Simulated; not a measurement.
# AlHO$_{2}$: field-gradient calculation

System: AlHO$_{2}$ (16 atoms in the cell).
Method: DFT PBE, scalar-relativistic, plane waves, PAW, no spin polarisation.

The structure derives from an entry of the Crystallography Open Database.

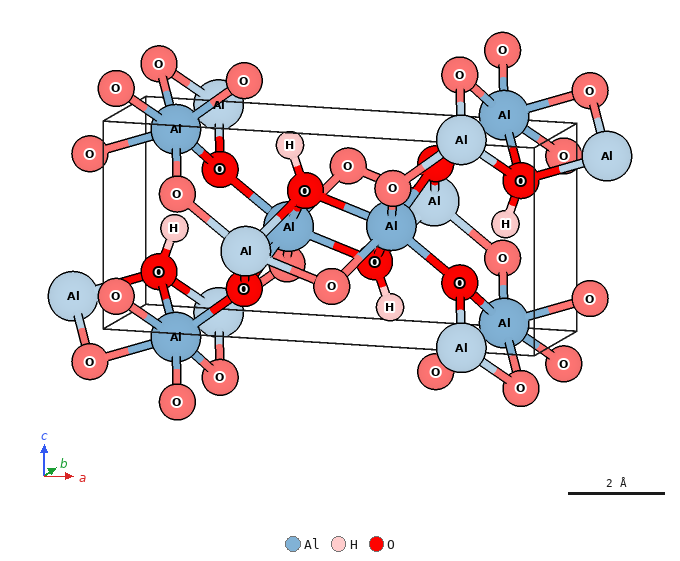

**Figure 1.** The input geometry (ball-and-stick view of the cell of the calculation, seen slightly off an axis; neighbours outside the cell are drawn fainter). An atom can appear more than once, as a periodic image.

**Input**
```yaml
crystal:
  lattice:
    - [9.5169774546, 0.0, 0.0]
    - [0.0, 2.8731704977, 0.0]
    - [0.0, 0.0, 4.4405240665]
  atoms:
    - { symbol: Al, position: [0.8559797364, 0.75, 0.0500945856] }
    - { symbol: Al, position: [0.1440202636, 0.25, 0.9499054144] }
    - { symbol: Al, position: [0.6440202636, 0.25, 0.5500945856] }
    - { symbol: Al, position: [0.3559797364, 0.75, 0.4499054144] }
    - { symbol: H, position: [0.0912081553, 0.75, 0.4076065814] }
    - { symbol: H, position: [0.9087918447, 0.25, 0.5923934186] }
    - { symbol: H, position: [0.4087918447, 0.25, 0.9076065814] }
    - { symbol: H, position: [0.5912081553, 0.75, 0.0923934186] }
    - { symbol: O, position: [0.1972103126, 0.75, 0.7040331162] }
    - { symbol: O, position: [0.8027896874, 0.25, 0.2959668838] }
    - { symbol: O, position: [0.3027896874, 0.25, 0.2040331162] }
    - { symbol: O, position: [0.6972103126, 0.75, 0.7959668838] }
    - { symbol: O, position: [0.0553294118, 0.75, 0.1937976359] }
    - { symbol: O, position: [0.9446705882, 0.25, 0.8062023641] }
    - { symbol: O, position: [0.4446705882, 0.25, 0.6937976359] }
    - { symbol: O, position: [0.5553294118, 0.75, 0.3062023641] }
basis:
  ecutwfc: 420
kpoints:
  mp_grid: { grid: [4, 8, 6] }
hamiltonian:
  xc: pbe
scf:
  occupations: { method: fixed }
output:
  forces: true
  stress: true
  eigenvalues: true
  efg: {}
checkpoint:
  read: start.run
  write: ck
  compress: false
  write_wavefunctions: false
  write_every: 100000
```

Hardware: 4 threads of Arm Neoverse V1, 24 GiB of memory available, shared host.

Run as:
```bash
dft run input.yaml --threads 4 --pin off --max-ram 10240MiB --backend cpu --events-out ev --progress --plain --runs-dir out
```

**Output**
```
Engine: dft, aarch64-unknown-linux-gnu
Pseudopotentials: kind: paw
Pseudopotential: Al, paw, valence charge 3, recommended cutoff 420 eV (normal), Al.paw
Pseudopotential: H, paw, valence charge 1, recommended cutoff 420 eV (normal), H.paw
Pseudopotential: O, paw, valence charge 6, recommended cutoff 420 eV (normal), O.paw
Functional definition: PBE
  parameter kappa = 0.804
  parameter beta = 0.06672455060314922
  exchange = pbe_x(kappa = kappa, mu = beta*pi^2/3)
  correlation = pbe_c(beta = beta)
Crystal: 16 atoms, lattice volume = 121.421 Å³
Basis set: ecut = 420 eV, 2361 PW (Γ), exchange–correlation on 128×40×60 points (8 copies of the dense FFT grid, shifted against one another)
Bands: 48, of which v1, the nominal top of the filled ones, is band 32 counted from 1 (31 counted from 0)
Symmetry: 8 space group operations
Space group: Pnma (ITA 62), of the structure as read, at distance tolerance 5.0e-5 Å
k-points: 60 of 192
Non-local potential: Al, projectors of the file, l = 0: 2, l = 1: 2, l = 2: 1
Non-local potential: H, projectors of the file, l = 0: 2, l = 1: 1
Non-local potential: O, projectors of the file, l = 0: 2, l = 1: 2, l = 2: 1
PAW form: soft (Blöchl's): semilocal exchange-correlation on the pseudo side does not see the compensation charge
PAW one-centre angular grid: Al, 110 points (default); XC on 64 Gauss nodes
PAW one-centre angular grid: H, 110 points (default); XC on 64 Gauss nodes
PAW one-centre angular grid: O, 110 points (default); XC on 64 Gauss nodes
Initial density: read from a saved state, or passed on in memory by an earlier SCF of this step, an earlier step, the calling program or the single point that the run made first
Initial wavefunctions: pseudopotential atomic-orbital guess
Functional: x = pbe(κ = 0.804, μ = 0.2195149727645171), c = pbe(β = 0.06672455060314922)
iter 1 solved again at ethr=7.57e-8 eV; its pass at ethr=3.10e-3 eV (dr2=4.84e-5 eV) is discarded
SCF iter   1: F=—  HF=-6769.597318 eV  |F-HF|=—  |Δ(HF+E_count)|=         —  Δρ=5.77e-7  dr2=2.91e-10  ethr=7.57e-8  ⟨swp⟩=3.5  Hψ=17781  notcnv=0  defer=836
eigensolver tolerance schedule: the retry pair's looser diagonalisation over-reported the residual by 166366.28 of it (diagonalisation noise at an unbounded share of the residual, at the tolerance the schedule requests for it); recorded, not acted on — ethr = c·dr2/N_el stays at c = 1.0e-1
preconditioner: auto → Resta (q_TF=auto, 2.452 Å⁻¹)  ε∞=3.2  [insulator: Δε(μ)=5.534 eV  Ē_g=18.030 eV  n_scr=26 (ndim 8)  ℏωp=27.0 eV  f_vac=0.001  ε∞_Penn≈3.2]
SCF iter   2: F=-6769.597318 eV  HF=-6769.597318 eV  |F-HF|=1.79e-10  |Δ(HF+E_count)|=   1.06e-8  Δρ=5.04e-7  dr2=2.15e-10  ethr=1.00e-12  ⟨swp⟩=16.0  Hψ=18555  notcnv=0
SCF 1 converged in 2 iterations: F = -6769.597318 eV  dr2 = 2.15e-10
  greatest PAW one-centre occupation: 0.861 electrons in one spin orbital (limit 2), on the O atom at site 15 (counted from 0), in its partial waves of l = 0
SCF converged after 2 iterations
Free energy (F): -6769.597318 eV
Harris-Foulkes:  -6769.597318 eV  (|F-HF|=1.79e-10)
Internal energy: -6769.597318 eV  (E = F + TS)
E sigma→0 (E₀):  -6769.597318 eV
Fermi energy:    5.857395 eV
--- Per-component energies (eV) ---
  E_band       = -57.739723
  E_kinetic    = 1584.532329
  E_local      = -2922.122367  (includes V_loc(G=0)·N_el)
  E_nonlocal   = 426.201051
  E_hartree    = 1045.316580
  E_xc         = -794.751431
  E_vxc        = -928.840184  (∫ρ·V_xc dr)
  E_paw        = -3140.544299  (= ΣΔE_a)
  E_vpaw       = -308.158358  (= ΣTr[D̂ρ^β])
  E_aug_tail   = 0.015542  (compensation charges beyond the density's cutoff)
  E_ewald      = -2968.244722
  E_smearing   = -0.000000  (= −TS)
  E_closure    = -0.000000  (closes the sum)
  Σ components = -6769.597318   (vs F -6769.597318, Δ=0.00e0)
--- Forces (eV/Å), atoms counted from 1 ---
  atom   1  Al    -0.00014206     0.00000000    -0.00056016
  atom   2  Al     0.00014206     0.00000000     0.00056016
  atom   3  Al     0.00014206     0.00000000    -0.00056016
  atom   4  Al    -0.00014206     0.00000000     0.00056016
  atom   5  H      0.00016889     0.00000000    -0.00009940
  atom   6  H     -0.00016889     0.00000000     0.00009940
  atom   7  H     -0.00016889     0.00000000    -0.00009940
  atom   8  H      0.00016889     0.00000000     0.00009940
  atom   9  O      0.00019290     0.00000000    -0.00031822
  atom  10  O     -0.00019290     0.00000000     0.00031822
  atom  11  O     -0.00019290     0.00000000    -0.00031822
  atom  12  O      0.00019290     0.00000000     0.00031822
  atom  13  O     -0.00017553     0.00000000     0.00018110
  atom  14  O      0.00017553     0.00000000    -0.00018110
  atom  15  O      0.00017553     0.00000000     0.00018110
  atom  16  O     -0.00017553     0.00000000    -0.00018110
  max |Σ_I F_I| component: 1.36e-19 eV/Å
--- Stress (GPa, compression-positive) ---
        0.004622       0.000000       0.000000
        0.000000       0.001766       0.000000
        0.000000       0.000000      -0.001031
  P = ⅓ Tr σ = 0.0018 GPa (0.018 kbar)
--- PAW observables at the nuclei: V_zz in 10²¹ V/m², potentials from the cell's mean, atoms counted from 1 ---
  atom   1  Al V_zz =    +0.806730   η = 0.7763   by run symmetry: allowed
            electrostatic potential = -1228.832879 V   contact ρ = none
  atom   2  Al V_zz =    +0.806730   η = 0.7763   by run symmetry: allowed
            electrostatic potential = -1228.832879 V   contact ρ = none
  atom   3  Al V_zz =    +0.806730   η = 0.7763   by run symmetry: allowed
            electrostatic potential = -1228.832879 V   contact ρ = none
  atom   4  Al V_zz =    +0.806730   η = 0.7763   by run symmetry: allowed
            electrostatic potential = -1228.832879 V   contact ρ = none
  atom   5  H  V_zz =    +2.547483   η = 0.0213   by run symmetry: allowed
            electrostatic potential = -40.052860 V   contact ρ = none
  atom   6  H  V_zz =    +2.547483   η = 0.0213   by run symmetry: allowed
            electrostatic potential = -40.052860 V   contact ρ = none
  atom   7  H  V_zz =    +2.547483   η = 0.0213   by run symmetry: allowed
            electrostatic potential = -40.052860 V   contact ρ = none
  atom   8  H  V_zz =    +2.547483   η = 0.0213   by run symmetry: allowed
            electrostatic potential = -40.052860 V   contact ρ = none
  atom   9  O  V_zz =    -3.214954   η = 0.4244   by run symmetry: allowed
            electrostatic potential = -623.229967 V   contact ρ = none
  atom  10  O  V_zz =    -3.214954   η = 0.4244   by run symmetry: allowed
            electrostatic potential = -623.229967 V   contact ρ = none
  atom  11  O  V_zz =    -3.214954   η = 0.4244   by run symmetry: allowed
            electrostatic potential = -623.229967 V   contact ρ = none
  atom  12  O  V_zz =    -3.214954   η = 0.4244   by run symmetry: allowed
            electrostatic potential = -623.229967 V   contact ρ = none
  atom  13  O  V_zz =    +8.119200   η = 0.1273   by run symmetry: allowed
            electrostatic potential = -622.201943 V   contact ρ = none
  atom  14  O  V_zz =    +8.119200   η = 0.1273   by run symmetry: allowed
            electrostatic potential = -622.201943 V   contact ρ = none
  atom  15  O  V_zz =    +8.119200   η = 0.1273   by run symmetry: allowed
            electrostatic potential = -622.201943 V   contact ρ = none
  atom  16  O  V_zz =    +8.119200   η = 0.1273   by run symmetry: allowed
            electrostatic potential = -622.201943 V   contact ρ = none
--- Band table (eV; the first three rows and the last of 60) ---
  k-point 0: bands = ["-13.8339", "-13.4619", "-12.6695", "-12.1864", "-11.1108", "-10.9808", "-10.4866", "-10.3727", "-2.3288", "-1.9411", "-0.5404", "0.6566", "0.7268", "1.5485", "1.6128", "2.1641", "3.1579", "3.1594", "3.2365", "3.5153", "3.6021", "3.7645", "4.1170", "4.1282", "4.7415", "4.7714", "5.0419", "5.1624", "5.2588", "5.5917", "5.6203", "5.8574", "11.3910", "14.0004", "14.0169", "14.7038", "15.0307", "16.2621", "16.3328", "16.5670", "18.0342", "18.2377", "18.3847", "18.4858", "18.5426", "19.3538", "20.1163", "20.2762"]
  k-point 1: bands = ["-13.7430", "-13.3996", "-12.6254", "-12.2426", "-11.2036", "-10.9514", "-10.5950", "-10.5005", "-2.0976", "-1.8485", "-0.3919", "0.2901", "0.4034", "1.7308", "1.8750", "2.3283", "2.9890", "3.0502", "3.2964", "3.4399", "3.6284", "4.1762", "4.3013", "4.3460", "4.7090", "4.7162", "5.0408", "5.0906", "5.1866", "5.2351", "5.5219", "5.7990", "11.8735", "14.0495", "14.0901", "14.6946", "15.1531", "15.4931", "16.5503", "16.7963", "17.6518", "17.6522", "18.2905", "18.4397", "18.9453", "19.1093", "19.7828", "20.2199"]
  k-point 2: bands = ["-13.5027", "-13.2614", "-12.5588", "-12.4117", "-11.2981", "-10.9259", "-10.8254", "-10.7796", "-1.6970", "-1.6692", "-0.1440", "-0.0534", "0.4821", "1.4448", "1.4908", "2.3754", "3.3169", "3.3444", "3.4508", "3.6679", "3.7944", "4.3332", "4.4597", "4.5714", "4.6491", "4.7054", "4.7354", "4.9013", "5.0616", "5.1789", "5.3783", "5.5116", "12.9043", "14.2231", "14.3627", "14.5792", "14.9246", "15.2187", "15.9742", "16.1791", "17.4090", "17.4518", "18.1479", "18.7837", "18.8022", "19.1653", "19.6786", "19.8377"]
  k-point 59: bands = ["-12.3627", "-12.3627", "-12.3627", "-12.3627", "-10.5759", "-10.5759", "-10.5759", "-10.5759", "-0.9410", "-0.9410", "-0.9410", "-0.9410", "0.5768", "0.5768", "0.5768", "0.5768", "2.2874", "2.2874", "2.2874", "2.2874", "3.0689", "3.0689", "3.0689", "3.0689", "4.3334", "4.3334", "4.3334", "4.3334", "5.1265", "5.1265", "5.1265", "5.1265", "15.6953", "15.6953", "15.6953", "15.6953", "16.1867", "16.1867", "16.1867", "16.1867", "18.0097", "18.0097", "18.0097", "18.0097", "19.3278", "19.3278", "19.3278", "19.3278"]
```

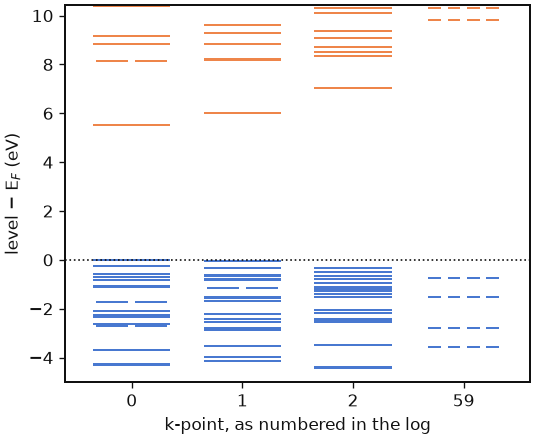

**Figure 2.** Kohn–Sham levels near the Fermi level (dotted) at the few k-points that the log prints; levels within 0.02 eV of each other stand side by side. Among these points the highest filled and lowest empty levels are 5.53 eV apart, which is the gap on the mesh.

**Key numbers**

| quantity | value |
| --- | --- |
| outcome | converged |
| space group (tolerance 0.01 Å) | Pnma (62) |
| electrons treated | 64 |
| free energy | −6769.5973 eV |
| Fermi energy | 5.857 eV |
| gap on the k-point mesh | 5.53 eV |
| pressure | 0.00 GPa |
| field gradient V_zz (10²¹ V/m²) | Al 0.81, Al 0.81, Al 0.81, Al 0.81, H 2.55, H 2.55, H 2.55, H 2.55 (the first 8 of 16 sites) |
| largest force (length of the vector) | 0.001 eV/Å |
| wall time | 4.1 s (CPU time 15 s) |
| peak memory | 0.58 GiB |
